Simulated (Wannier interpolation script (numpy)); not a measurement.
# The intrinsic spin Hall effect of TiC

TiC in the cubic space group Fm3̄m; a = 4.319 Å. The sum runs over 126 × 126 × 126 k-points of a Wannier model, built from a PBE run with spin–orbit coupling in Quantum ESPRESSO on 6 × 6 × 6 points, with Fermi occupations at 300 K. Here σ^z_xy means spin along z carried along x by a field along y, in units of (ħ/e) S/cm; papers that use ħ/2e print twice the number. In this cubic crystal one number holds for every such set of perpendicular axes, up to the sign.

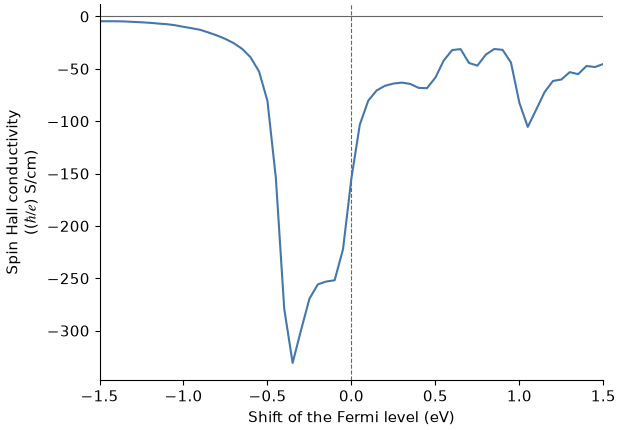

At the Fermi level the spin Hall conductivity is −154 (ħ/e) S/cm. It is sensitive to the filling: within 0.1 eV to either side it ranges from −252 to −80 (ħ/e) S/cm. It keeps its sign over the range shown. The curve lies farthest from zero at −0.35 eV, with −331 (ħ/e) S/cm. Other potentials or Wannier functions can move such values by a tenth or more. Small kinks in the curve can come from the finite mesh. The bands are held fixed while the Fermi level moves. The sum holds the intrinsic contribution only, without scattering.

Values given without a source come from calculations.

Measured cost of this study's runs, whether or not they are used above (PBE, spin-orbit, TiC, 2 atoms, cutoff 966 eV), on shared hosts:

| program | run | k-mesh | hardware | wall time |
| --- | --- | --- | --- | --- |
| Quantum ESPRESSO's pw.x | SCF | 8×8×8 | 4 MPI ranks of Arm Neoverse V1 | 12 s |
| Quantum ESPRESSO's pw.x | states at fixed density | 6×6×6 | 4 MPI ranks of Arm Neoverse V1 | 99 s |
| Wannier interpolation script | sums over meshes up to 126×126×126 | 6×6×6 | 4 threads of Arm Neoverse V1 | 69 s |

Each time is that of one step. Some steps read the files of earlier runs, which need not all be listed here.
